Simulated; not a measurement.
## P_C in SiC (F-43m), charge +1

How does the lattice of SiC (F-43m) respond to P_C at charge +1, and which states lie at the filling edge? The model is a cell of 54 host atoms with 1 C taken out and 1 P put in.

Program: an electronic-structure code. Level of theory: plane-wave PAW DFT, r2SCAN; relaxation and single points of a defect supercell at fixed charge in a uniform background. Results are calculated unless marked as measured.

## Step 1: Set-up

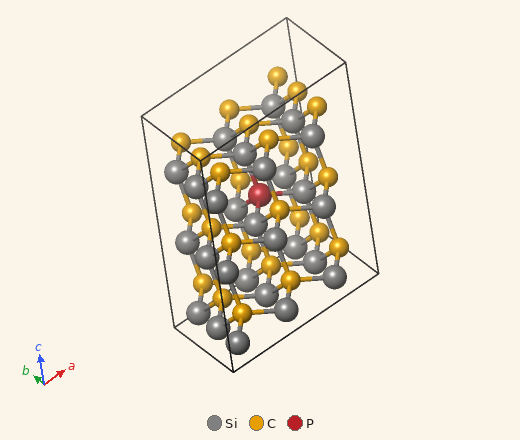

The cell as given, slightly off an axis (silicon grey, carbon orange, phosphorus red).

The cell holds 54 atoms: 27 Si, 26 C and 1 P. Cell: a = 9.242 Å, b = 9.242 Å, c = 9.242 Å, α = 60.0°, β = 60.0°, γ = 60.0°. It derives from SiC (space group F-43m). Nearest the centre at fractional (0.417, 0.417, 0.417): P28 at 0.00 Å, Si29 at 1.89 Å, Si33 at 1.89 Å, Si45 at 1.89 Å, Si27 at 1.89 Å, C46 at 3.08 Å, C34 at 3.08 Å, C16 at 3.08 Å. The cell carries charge +1.

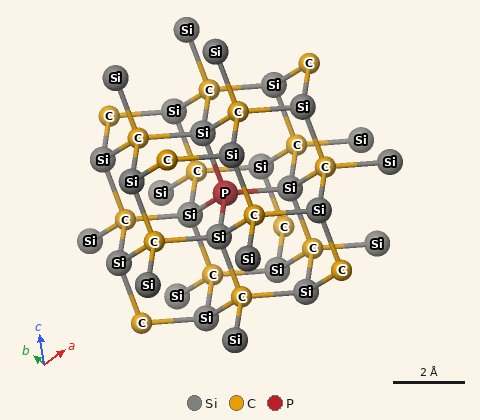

The atoms within 5 Å of the centre.

As a file:

```xyz
54
Lattice="0.0000 6.5349 6.5349 6.5349 0.0000 6.5349 6.5349 6.5349 0.0000" Properties=species:S:1:pos:R:3 pbc="T T T"
Si    0.0000    0.0000    0.0000
C     1.0891    1.0891    1.0891
Si    2.1783    2.1783    0.0000
C     3.2674    3.2674    1.0891
Si    4.3566    4.3566    0.0000
C     5.4457    5.4457    1.0891
Si    2.1783    0.0000    2.1783
C     3.2674    1.0891    3.2674
Si    4.3566    2.1783    2.1783
C     5.4457    3.2674    3.2674
Si    6.5349    4.3566    2.1783
C     7.6240    5.4457    3.2674
Si    4.3566    0.0000    4.3566
C     5.4457    1.0891    5.4457
Si    6.5349    2.1783    4.3566
C     7.6240    3.2674    5.4457
Si    8.7132    4.3566    4.3566
C     9.8023    5.4457    5.4457
Si    0.0000    2.1783    2.1783
C     1.0891    3.2674    3.2674
Si    2.1783    4.3566    2.1783
C     3.2674    5.4457    3.2674
Si    4.3566    6.5349    2.1783
C     5.4457    7.6240    3.2674
Si    2.1783    2.1783    4.3566
C     3.2674    3.2674    5.4457
Si    4.3566    4.3566    4.3566
P     5.4457    5.4457    5.4457
Si    6.5349    6.5349    4.3566
C     7.6240    7.6240    5.4457
Si    4.3566    2.1783    6.5349
C     5.4457    3.2674    7.6240
Si    6.5349    4.3566    6.5349
C     7.6240    5.4457    7.6240
Si    8.7132    6.5349    6.5349
C     9.8023    7.6240    7.6240
Si    0.0000    4.3566    4.3566
C     1.0891    5.4457    5.4457
Si    2.1783    6.5349    4.3566
C     3.2674    7.6240    5.4457
Si    4.3566    8.7132    4.3566
C     5.4457    9.8023    5.4457
Si    2.1783    4.3566    6.5349
C     3.2674    5.4457    7.6240
Si    4.3566    6.5349    6.5349
C     5.4457    7.6240    7.6240
Si    6.5349    8.7132    6.5349
C     7.6240    9.8023    7.6240
Si    4.3566    4.3566    8.7132
C     5.4457    5.4457    9.8023
Si    6.5349    6.5349    8.7132
C     7.6240    7.6240    9.8023
Si    8.7132    8.7132    8.7132
C     9.8023    9.8023    9.8023
```

The host's dielectric constants go in as inputs: 7.06 for the electrons alone, 10.43 with the ions, computed on the host (DFPT, PBEsol, on the r2SCAN cell), and a cell off the functional's own equilibrium shifts the ionic part.

The cell's shortest repeat is 9.2 Å.

## Step 2: Relaxation, r2SCAN

Random displacements of about 0.05 Å break the site symmetry at the start, so that the relaxation can reach a distorted minimum if there is one. Forces are taken on a 2×2×2 shifted mesh. The cell holds 1 electron fewer than the neutral one, with a uniform background that keeps it neutral on the whole.

qp1.relax/input.yaml reads:

```yaml
crystal:
  lattice:
    - [0.0, 2.17829624, 2.17829624]
    - [2.17829624, 0.0, 2.17829624]
    - [2.17829624, 2.17829624, 0.0]
  atoms:
    - { symbol: Si, position: [0.0, 0.0, 0.0] }
    - { symbol: C, position: [0.25, 0.25, 0.25] }
  supercell: [3, 3, 3]
  defects: [{ substitution: { at: 27, symbol: P } }]
total_charge: 1
basis:
  ecutwfc: 500
  xc_grid: 2
hamiltonian:
  xc: r2scan
  pseudopotentials: { kind: paw, paw: { folder: soft_1 } }
kpoints:
  mp_grid: { grid: [2, 2, 2], shift: [0.5, 0.5, 0.5] }
scf:
  occupations: { method: fixed }
  max_iter: 60
output:
  forces: true
  charged_corrections: { epsilon: 7.06, static_epsilon: 10.43 }
relax:
  f_tol: 0.02
  max_steps: 80
  random_displacement: { amplitude: 0.05, seed: 6163 }
checkpoint:
  write: "../qp1.relax.run"
  compress: false
  write_wavefunctions: true
  write_every: 100000
```

Launch:

```sh
$ dft run input.yaml --threads 4 --pin off --max-ram 7536MiB --backend cpu --events-out ev --progress --plain --runs-dir out
```

Numbers of over 12 decimals in the logs are rounded to 6 here.

The program printed:

```text
[... repeated set-up lines and file paths are left out, and long positions are rounded to six places ...]
Engine: dft, x86_64-unknown-linux-gnu
Pseudopotentials: kind: paw
Pseudopotential: Si, paw, valence charge 4, recommended cutoff 500 eV (meta_gga), soft_1/Si.paw
Pseudopotential: C, paw, valence charge 4, recommended cutoff 500 eV (meta_gga), soft_1/C.paw
Pseudopotential: P, paw, valence charge 5, recommended cutoff 500 eV (meta_gga), soft_1/P.paw
Functional definition: r2SCAN
  parameter k0 = 0.174
  parameter k1 = 0.065
  parameter a1 = 4.9479
  exchange = r2scan_x(k0 = k0, k1 = k1, a1 = a1)
  correlation = r2scan_c
Crystal: 54 atoms, lattice volume = 558.142 Å³
Basis set: ecut = 500 eV, 14163 PW (Γ), exchange–correlation on 144×144×144 points (8 copies of the dense FFT grid, shifted against one another)
Bands: 162, of which v1, the nominal top of the filled ones, is band 108 counted from 1 (107 counted from 0)
Symmetry: 1 space group operations
k-points: 4 of 8 (time reversal used)
Non-local potential: Si, projectors of the file, l = 0: 2, l = 1: 2, l = 2: 1
Non-local potential: C, projectors of the file, l = 0: 2, l = 1: 2, l = 2: 1
Non-local potential: P, projectors of the file, l = 0: 2, l = 1: 2, l = 2: 1
PAW form: soft (Blöchl's): semilocal exchange-correlation on the pseudo side does not see the compensation charge
PAW frozen core: Si, regenerated for the run's functional (the file was generated under x = pbe(κ = 0.804, μ = 0.219515), c = pbe(β = 0.066725))
PAW frozen core: C, regenerated for the run's functional (the file was generated under x = pbe(κ = 0.804, μ = 0.219515), c = pbe(β = 0.066725))
PAW frozen core: P, regenerated for the run's functional (the file was generated under x = pbe(κ = 0.804, μ = 0.219515), c = pbe(β = 0.066725))
PAW one-centre angular grid: Si, 302 points (default); XC on 160 Gauss nodes
PAW one-centre angular grid: C, 302 points (default); XC on 219 of its mesh's 2255 points in the sphere
PAW one-centre angular grid: P, 302 points (default); XC on 160 Gauss nodes
Initial density: superposition of atomic densities (chi_scale 0.1, normalization cell, long waves kept (reshape's long-wave potential 0.10 eV rms))
Initial wavefunctions: pseudopotential atomic-orbital guess
Functional: x = r2scan, c = r2scan; τ floored in thin density (d = 2e-4 eV/Å³)
SCF iter   1: F=—  HF=-24607.179835 eV  |F-HF|=—  |Δ(HF+E_count)|=         —  Δρ=1.34e-1  dr2=1.24e2  dr2_τ=1.37e1  ethr=3.10e-3  ⟨swp⟩=6.0  Hψ=2329  notcnv=0  defer=202
preconditioner: auto → Resta (q_TF=auto, 2.329 Å⁻¹)  ε∞=3.9  [insulator: Δε(μ)=3.407 eV  Ē_g=13.539 eV  n_scr=112 (ndim 8)  ℏωp=23.1 eV  f_vac=0.000  ε∞_Penn≈3.9]
SCF iter   2: F=—  HF=-24576.174425 eV  |F-HF|=—  |Δ(HF+E_count)|=    3.10e1  Δρ=5.02e-2  dr2=1.32e1  dr2_τ=1.43e0  ethr=3.10e-3  ⟨swp⟩=3.8  Hψ=1532  notcnv=0  defer=206
SCF iter   3: F=—  HF=-24576.870818 eV  |F-HF|=—  |Δ(HF+E_count)|=   6.96e-1  Δρ=1.89e-2  dr2=1.35e0  dr2_τ=4.64e-2  ethr=3.10e-3  ⟨swp⟩=2.2  Hψ=1026  notcnv=0  defer=207
SCF iter   4: F=—  HF=-24577.124232 eV  |F-HF|=—  |Δ(HF+E_count)|=   2.53e-1  Δρ=1.89e-3  dr2=1.43e-2  dr2_τ=1.83e-3  ethr=6.25e-4  ⟨swp⟩=3.5  Hψ=915  notcnv=0  defer=208
SCF iter   5: F=—  HF=-24577.125685 eV  |F-HF|=—  |Δ(HF+E_count)|=   1.45e-3  Δρ=5.28e-4  dr2=1.73e-3  dr2_τ=2.20e-4  ethr=6.61e-6  ⟨swp⟩=3.0  Hψ=962  notcnv=0  defer=208
SCF iter   6: F=—  HF=-24577.125480 eV  |F-HF|=—  |Δ(HF+E_count)|=   2.05e-4  Δρ=1.49e-4  dr2=1.30e-4  dr2_τ=1.53e-5  ethr=8.00e-7  ⟨swp⟩=2.0  Hψ=1003  notcnv=0  defer=208
SCF iter   7: F=-24577.125492 eV  HF=-24577.125491 eV  |F-HF|=1.62e-6  |Δ(HF+E_count)|=   1.09e-5  Δρ=3.34e-5  dr2=4.71e-6  dr2_τ=2.29e-7  ethr=4.63e-9  ⟨swp⟩=4.0  Hψ=2651  notcnv=0
SCF 1 converged in 7 iterations: F = -24577.125492 eV  dr2 = 4.71e-6
  greatest PAW one-centre occupation: 0.823 electrons in one spin orbital (limit 2), on the P atom at site 27 (counted from 0), in its partial waves of l = 0
relax step   1: F+E_penalty+E_count = -24577.12549218 eV  Δ(F+E_penalty+E_count) = +0.000e0 eV  max|allowed force component| = 6.647e0 eV/Å  Δτ_max = 0.0000 Å  (7 SCF iters, dr2 threshold 1.00e-5 eV, accepted)
[... the SCF cycles and remarks between the steps are left out from here to the last step ...]
relax step   2: F+E_penalty+E_count = -24581.76946112 eV  Δ(F+E_penalty+E_count) = -4.644e0 eV  max|allowed force component| = 1.273e0 eV/Å  Δτ_max = 0.1960 Å  (6 SCF iters, dr2 threshold 1.00e-4 eV, accepted)
relax step   3: F+E_penalty+E_count = -24582.31140305 eV  Δ(F+E_penalty+E_count) = -5.419e-1 eV  max|allowed force component| = 4.961e-2 eV/Å  Δτ_max = 0.0474 Å  (5 SCF iters, dr2 threshold 1.00e-4 eV, accepted)
relax step   4: F+E_penalty+E_count = -24582.31140532 eV  Δ(F+E_penalty+E_count) = -2.266e-6 eV  max|allowed force component| = 4.933e-2 eV/Å  Δτ_max = 0.0000 Å  (4 SCF iters, accepted)
SCF iter   1: F=—  HF=-24582.312233 eV  |F-HF|=—  |Δ(HF+E_count)|=         —  Δρ=2.13e-4  dr2=3.41e-4  dr2_τ=1.87e-4  ethr=2.55e-6  ⟨swp⟩=5.0  Hψ=1209  notcnv=0  defer=207
SCF iter   2: F=—  HF=-24582.312215 eV  |F-HF|=—  |Δ(HF+E_count)|=   1.79e-5  Δρ=1.15e-4  dr2=7.12e-5  dr2_τ=5.20e-7  ethr=1.58e-7  ⟨swp⟩=2.8  Hψ=1069  notcnv=0  defer=207
SCF iter   3: F=—  HF=-24582.311986 eV  |F-HF|=—  |Δ(HF+E_count)|=   2.29e-4  Δρ=2.03e-5  dr2=1.52e-6  dr2_τ=8.44e-8  ethr=3.30e-8  ⟨swp⟩=2.0  Hψ=769  notcnv=0  defer=207
SCF iter   4: F=-24582.311987 eV  HF=-24582.311987 eV  |F-HF|=2.53e-8  |Δ(HF+E_count)|=   6.39e-7  Δρ=4.30e-6  dr2=8.50e-8  dr2_τ=5.61e-9  ethr=4.63e-11  ⟨swp⟩=4.0  Hψ=2647  notcnv=0
SCF 5 converged in 4 iterations: F = -24582.311987 eV  dr2 = 8.50e-8
relax step   5: F+E_penalty+E_count = -24582.31198682 eV  Δ(F+E_penalty+E_count) = -5.815e-4 eV  max|allowed force component| = 4.319e-3 eV/Å  Δτ_max = 0.0027 Å  (4 SCF iters, accepted)
NSCF: frozen V_eff on 4 k-points
the band table was solved once a step of the walk had ended and its energy, with any forces and stress, was formed, with the checks that follow a solve (3832 applications of the Hamiltonian). They found nothing against the state; [...]
iter 1 solved again at ethr=3.94e-11 eV; its pass at ethr=3.10e-3 eV (dr2=8.51e-8 eV) is discarded
SCF iter   1: F=—  HF=-24582.311987 eV  |F-HF|=—  |Δ(HF+E_count)|=         —  Δρ=4.30e-6  dr2=8.50e-8  dr2_τ=5.61e-9  ethr=3.94e-11  ⟨swp⟩=1.0  Hψ=1812  notcnv=0
SCF iter   2: F=-24582.311987 eV  HF=-24582.311987 eV  |F-HF|=1.48e-8  |Δ(HF+E_count)|=   2.37e-8  Δρ=2.63e-6  dr2=2.99e-8  dr2_τ=6.25e-10  ethr=3.94e-11  ⟨swp⟩=3.2  Hψ=1539  notcnv=0
SCF 6 converged in 2 iterations: F = -24582.311987 eV  dr2 = 2.99e-8
NSCF: frozen V_eff on 4 k-points
the band table was solved once a step of the walk had ended and its energy, with any forces and stress, was formed, with the checks that follow a solve (2483 applications of the Hamiltonian). They found nothing against the state; [...]
SCF converged after 2 iterations
Free energy (F): -24582.311987 eV
Harris-Foulkes:  -24582.311987 eV  (|F-HF|=1.48e-8)
Internal energy: -24582.311987 eV  (E = F + TS)
E sigma→0 (E₀):  -24582.311987 eV
Fermi energy:    9.486119 eV
--- Per-component energies (eV) ---
  E_band       = 719.603834
  E_kinetic    = 3601.299786
  E_local      = -2512.155603  (includes V_loc(G=0)·N_el)
  E_nonlocal   = 1199.371044
  E_hartree    = 859.186467
  E_xc         = -2759.246816
  E_vxc        = -3180.124192  (∫ρ·V_xc dr)
  E_paw        = -17203.625327  (= ΣΔE_a)
  E_vpaw       = -254.240954  (= ΣTr[D̂ρ^β])
  E_aug_tail   = 0.000391  (compensation charges beyond the density's cutoff)
  E_vtau       = 147.080633  (kinetic-family band-sum trace: ∫τ·v_τ [+ j·A + Jᵃ·Aᵃ] dr)
  E_ewald      = -7764.343273
  E_core_change = -2.798657  (= ΣΔE_core)
  E_smearing   = -0.000000  (= −TS)
  E_closure    = -0.000000  (closes the sum)
  E_deformation_potential = 18.294961  (in the stress; not in F)
  Σ components = -24582.311987   (vs F -24582.311987, Δ=0.00e0)
--- Forces (eV/Å), atoms counted from 1 ---
  atom   1  Si     0.00134592     0.00112224     0.00135244
  atom   2  C     -0.00193407    -0.00037607    -0.00152892
  [... 9 atoms left out ...]
  atom  12  C      0.00076484     0.00044633     0.00023808
  [... 3 atoms left out ...]
  atom  16  C      0.00024662     0.00079602     0.00134813
  [... 10 atoms left out ...]
  atom  27  Si    -0.00354159    -0.00423215    -0.00280282
  atom  28  P      0.00334368     0.00259983     0.00260483
  atom  29  Si    -0.00090633    -0.00056280    -0.00081340
  atom  30  C     -0.00054173    -0.00155858    -0.00086912
  [... 2 atoms left out ...]
  atom  33  Si    -0.00028170    -0.00022119    -0.00117077
  atom  34  C     -0.00043964     0.00109568    -0.00050460
  [... 10 atoms left out ...]
  atom  45  Si     0.00002876    -0.00116454    -0.00145232
  atom  46  C      0.00107362    -0.00036613    -0.00118914
  [... 8 atoms left out ...]
  max |Σ_I F_I| component: 2.41e-3 eV/Å
--- Charged-cell corrections in eV (Makov–Payne, q = +1.000 e, ε = 10.430) ---
  F (periodic)     = -24582.311987  (uncorrected; the corrections below are reported, never added to it)
  E_corr1          = +0.242156  (monopole, q²α_M/2εL)
  F Makov-Payne    = -24582.069831  (F + E_corr1; no measured alignment; for a localised charge, not one spread in a band: unchecked)
  no potential alignment in this run, which stands beside a crystal: run the host's input off dft write-host-input, and read the two finished runs by dft place-levels (neither reads a slab, a wire or a sheet, whose cell leaves a vacuum)
--- Band table (eV) ---
  k-point 0: bands = ["-6.5741", "-5.4769", "-4.8195", "-4.8194", [... 154 left out ...] "17.9685", "18.0109", "18.4520", "18.4587"]
  k-point 1: bands = ["-6.2054", "-5.8322", "-5.4679", "-5.1410", [... 154 left out ...] "18.1908", "18.2019", "18.2213", "18.3337"]
  [... further k-points left out ...]
--- Relaxed structure (5 steps of the walk, 5 accepted, 0 SCFs on fresh bases) ---
  F+E_penalty+E_count = -24582.31198682 eV   max|allowed force component| = 4.319e-3 eV/Å
  atoms:
    - { symbol: Si, position: [-0.000304, 0.000143, 0.000258] }
    - { symbol: C, position: [0.083132, 0.083597, 0.083718] }
    [... 9 atoms left out ...]
    - { symbol: C, position: [0.079100, 0.417249, 0.753600] }
    [... 3 atoms left out ...]
    - { symbol: C, position: [0.079096, 0.753458, 0.417388] }
    [... 10 atoms left out ...]
    - { symbol: Si, position: [0.322548, 0.322984, 0.323122] }
    - { symbol: P, position: [0.416405, 0.416838, 0.416990] }
    - { symbol: Si, position: [0.322563, 0.323011, 0.698578] }
    - { symbol: C, position: [0.416840, 0.417284, 0.753564] }
    [... 2 atoms left out ...]
    - { symbol: Si, position: [0.322562, 0.698426, 0.323145] }
    - { symbol: C, position: [0.416828, 0.753438, 0.417402] }
    [... 10 atoms left out ...]
    - { symbol: Si, position: [0.697992, 0.323012, 0.323150] }
    - { symbol: C, position: [0.752995, 0.417284, 0.417406] }
    [... 8 atoms left out ...]
```

The job ended after 68 s (4 threads of Intel Xeon 6975P-C (Granite Rapids), shared host; peak memory 2.8 GiB; 4 min of CPU time).

The steps of the relaxation:

| step | energy less that of the first step (eV) | largest force component (eV/Å) |
| --- | --- | --- |
| 1 | 0.0000 | 6.6473 |
| 2 | -4.6440 | 1.2729 |
| 3 | -5.1859 | 0.0496 |
| 4 | -5.1859 | 0.0493 |
| 5 | -5.1865 | 0.0043 |

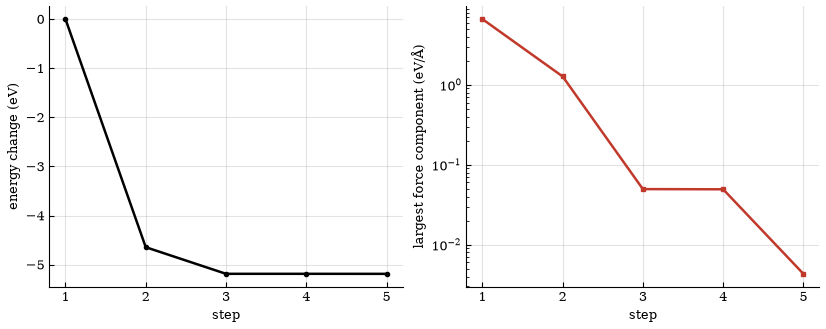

Energy and largest force along the relaxation.

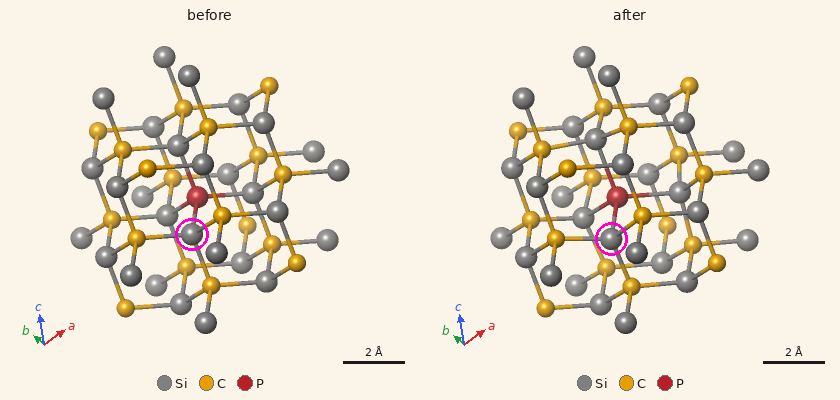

Before and after: the atoms that start within 5 Å of the centre. Si27, which moves most, is ringed if it is among them.

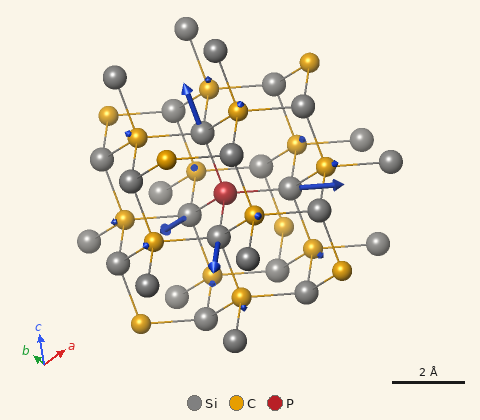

Displacements in the relaxation from the typed sites near the centre, exaggerated, the mean shift taken out; the longest in the cell stands for 0.24 Å.

The atoms that moved most (Å, from the sites as typed, ahead of the random displacement, the mean shift of all atoms taken out):

```csv
atom,dx,dy,dz,length
Si27,-0.138,-0.138,-0.138,0.239
Si29,0.138,0.138,-0.138,0.238
Si45,-0.138,0.138,0.137,0.238
Si33,0.137,-0.138,0.137,0.238
C46,0.005,0.024,0.024,0.034
C30,0.024,0.024,0.005,0.034
C34,0.024,0.005,0.024,0.034
C24,-0.005,0.024,-0.024,0.034
```

The largest force component ends at 0.0043 eV/Å, within the tolerance of 0.02 eV/Å. The energy fell by 5.19 eV, counted from the randomly displaced start.

Neighbours of P28 at the end:

```
atom  distance (Å)
Si27         2.125
Si45         2.125
Si29         2.125
Si33         2.125
 C26         3.113
 C10         3.113
 C22         3.113
 C44         3.114
 C40         3.114
 C24         3.114
 C12         3.114
 C32         3.114
 C16         3.114
 C30         3.115
 C34         3.115
 C46         3.115
```

(Continued in part 2 of 2.)

[Logs are printed without paths, hosts, clocks, repeated set-up lines and the standing remarks that a program may print on its own settings, such as how far it seeks lower states.]

[Hosts, paths, dates, database ids (printed as entryN), source tags and the programs' standing remarks are cut or masked in the printed files.]

[A defect's name tells the site on which it was built; relaxed atoms can leave that site.]

[For some hosts the program warned that the k-mesh of the response run may be too coarse for force constants and the static dielectric constant; such warnings are not shown here.]
